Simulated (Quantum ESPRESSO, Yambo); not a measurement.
# TlBr (Pm-3m): Bethe-Salpeter spectra with Yambo, part 3 of 3

Wanted: excitons and ε₂ of TlBr (Pm-3m).

Quantum ESPRESSO 7.5 and Yambo 5.3.0; PBE and many-body steps on it, plane waves. Known limits of the many-body steps: not at the basis limit; no spin-orbit coupling in some runs; coarse k mesh; bindings not settled in the k mesh.

So far. Step 8 (Empty states on the mesh, 6×6×6 mesh, 66 bands): On this mesh the gap is 1.252 eV. Step 10 (k mesh (6×6×6)): The lowest state lies at 2.985 eV, 0.250 eV under the direct gap.

**11. Spectrum in a wider window**

Level of this step: Bethe-Salpeter equation on PBE with a scissors shift with spin-orbit coupling, plane waves, norm-conserving pseudopotentials (Yambo).

Contents of bse6.in:

```
optics
bss
bse
em1s
dipoles
rim_cut
RandQpts= 1000000
RandGvec= 1 RL
Chimod= "HARTREE"
BSKmod= "SEX"
BSEmod= "resonant"
BSSmod= "h"
BSENGexx= 20 Ry
BSENGBlk= 4 Ry
% BSEQptR
 1 | 1 |
%
% BSEBands
 31 | 44 |
%
% BEnRange
 0 | 8 | eV
%
% BDmRange
 0.1 | 0.1 | eV
%
BEnSteps= 161
% BLongDir
 1 | 0 | 0 |
%
% BndsRnXs
 19 | 66 |
%
NGsBlkXs= 4 Ry
% LongDrXs
 1 | 1 | 1 |
%
% KfnQP_E
 1.583 | 1.0 | 1.0 |
%
BSHayTrs= -0.02
FFTGvecs= 34 Ry
```

On the command line:

```bash
$ OMP_NUM_THREADS=2 mpirun -n 2 yambo -F bse6.in -J bse6,bse5_W -C bse6 > bse6.log
```

Log:

```text
 Yambo, version 5.3.0

 [02] CORE Variables Setup
 =========================

  [... cell, symmetries and grids as in the set-up ...]

  [02.05] Energies & Occupations
  ==============================

  [X] === General ===
  [X] Electronic Temperature                        :  0.000000  0.000000 [eV K]
  [X] Bosonic    Temperature                        :  0.000000  0.000000 [eV K]
  [X] Finite Temperature mode                       : no
  [X] El. density                                   :  0.60275E+24 [cm-3]
  [X] Fermi Level                                   :  7.565577 [eV]

  [X] === Gaps and Widths ===
  [X] Conduction Band Min                           :  1.251539 [eV]
  [X] Valence Band Max                              :  0.000000 [eV]
  [X] Filled Bands                                  :   38
  [X] Empty Bands                                   :   39   66
  [X] Direct Gap                                    :  1.652492 [eV]
  [X] Direct Gap localized at k                     :   4
  [X] Indirect Gap                                  :  1.251539 [eV]
  [X] Indirect Gap between kpts                     :   4  20
  [X] Last valence band width                       :  1.849228 [eV]
  [X] 1st conduction band width                     :  4.390732 [eV]

 [03] Transferred momenta grid and indexing
 ==========================================

 IBZ Q-points                                      :  20
 BZ  Q-points                                      :  216

 K/Q-points units:
 rlu = crystal or reduced units; cc = cartesian coordinates; iku = interal k-units

 Q [ 1]         [rlu]:  0.000000  0.000000  0.000000
 Q [ 2]         [rlu]:  0.000000  0.000000  0.166667
 Q [ 3]         [rlu]:  0.000000  0.000000  0.333333
[...]
[coarse-grid] Minimum Bare Gap        [ev]:  1.251539
  [coarse-grid] Minimum Gap Correction  [ev]:  1.583000

  Eqp @ K [ 1]
  -125.0901 -125.0901  -85.3289  -85.3289  -65.1193  -65.1193  -65.1193  -65.1193
  -60.17029 -60.17029 -60.17029 -60.17029 -59.08565 -59.08565 -59.08551 -59.08551
  -59.08551 -59.08551 -13.79723 -13.79723 -11.30956 -11.30956 -11.30956 -11.30956
[...]
17.50209  17.50209
  Eqp @ K [ 2]
[...]
20.02696  20.02705
  Eqp @ K [ 3]
[...]
20.87558  20.87559
[...]
Eqp @ K [ 8]
[...]
Eqp @ K [ 9]
[...]
21.47809  21.47810
  -60.17029 -60.17029 -60.17027 -60.17027 -59.08567 -59.08567 -59.08550 -59.08550
     [... 85 further rows ...]
   18.37979  18.37979  19.04348  19.04348  19.04349  19.04349  20.90877  20.90880
   21.91244  21.91244

 [06] Dipoles
 ============

  [06.01] Setup: observables and procedures
  =========================================

  [WARNING] [r,Vnl^pseudo] included in position and velocity dipoles.

  [WARNING] In case H contains other non local terms, these are neglected

 [07] Static Dielectric Matrix
 =============================

    [08.01.05.02] Main kernel loop
    ==============================

    [08.01.05.03] Wave-Function Phases
    ==================================

    [BSE] WF phases found       :  23.60119 [o/o]

   [08.01.06] BSE solver(s) @q1
   ============================

   [08.01.07] Haydock Solver in the optics basis @q1 using the hermitian scheme
   ============================================================================

   Accuracy (requested)      : -0.020000 [o/o]

   [WARNING] [EPS_extend] Possible inaccuracy in the EPS prolungation

   [WARNING] [EPS_extend] Possible inaccuracy in the EPS prolungation

   [WARNING] [EPS_extend] Possible inaccuracy in the EPS prolungation

[...]
[WARNING] [EPS_extend] Possible inaccuracy in the EPS prolungation

   [WARNING] [EPS_extend] Possible inaccuracy in the EPS prolungation
   Iterations                :  100

 [11] Game Over & Game summary
```

This step gave:

```yaml
transitions_in_the_window: 10368
direct_gap_of_the_transition_levels: 3.235 eV
```

**12. The runs together**

| run | mesh | transitions | broadening (eV) | direct gap (eV) | lowest state (eV) | binding (eV) | mesh cell's term (eV) | tallest peak (eV) | height |
| --- | --- | --- | --- | --- | --- | --- | --- | --- | --- |
| excitons | 4×4×4 | 1536 | 0.1 | 3.235 | 2.914 | 0.321 | 0.356 | - | - |
| k mesh (6×6×6) | 6×6×6 | 3456 | 0.1 | 3.235 | 2.985 | 0.250 | 0.280 | 4.60 | 15.8 |
| spectrum in a wider window | 6×6×6 | 10368 | 0.1 | 3.235 | - | - | - | 4.60 | 17.3 |

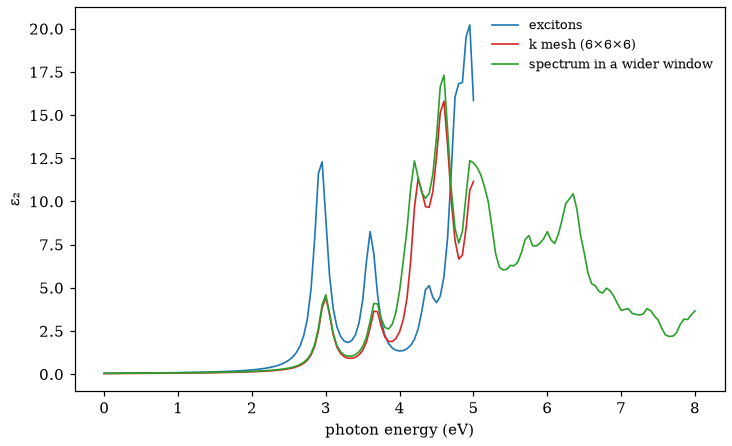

The spectra of the runs.

**13. What came out**

- excitons: lowest state 2.914 eV (not settled in the k mesh)
- k mesh (6×6×6): lowest state 2.985 eV (not settled in the k mesh)
- spectrum in a wider window: tallest peak 4.6 eV

**Reading.** On the 4×4×4 mesh the lowest exciton lies at 2.914 eV, 0.321 eV below the direct gap; one cell of the mesh carries a screened Coulomb term of 0.36 eV, so this binding is not shown settled. k mesh (6×6×6), against «excitons (4×4×4)»: the lowest state moves by +0.071 eV (keys changed: BSEBands, the mesh and the band window). Spectrum in a wider window, against «k mesh (6×6×6)»: the tallest peak stays (keys changed: BSEBands, BSSmod, BSHayTrs, BEnRange, BEnSteps and the band window). Lines within a few meV of each other can be one level split by numerical noise, or distinct levels. Screening is static and electronic alone, and only transitions inside the band window count. The 4×4×4 mesh is coarse for this cell, which bears on the long-range parts of exchange and screening.

[Paths, hosts, dates, memory and timing lines, banners, echoed tables and standing remarks are left out of the program output.]

[Logs are printed without paths, hosts, clocks, repeated set-up lines and the standing remarks that a program may print on its own settings, such as how far it seeks lower states.]

[Runs of the session that timed out or met a known fault of the program may be left out.]

[Hosts, paths, dates, database ids (printed as entryN), source tags and the programs' standing remarks are cut or masked in the printed files.]
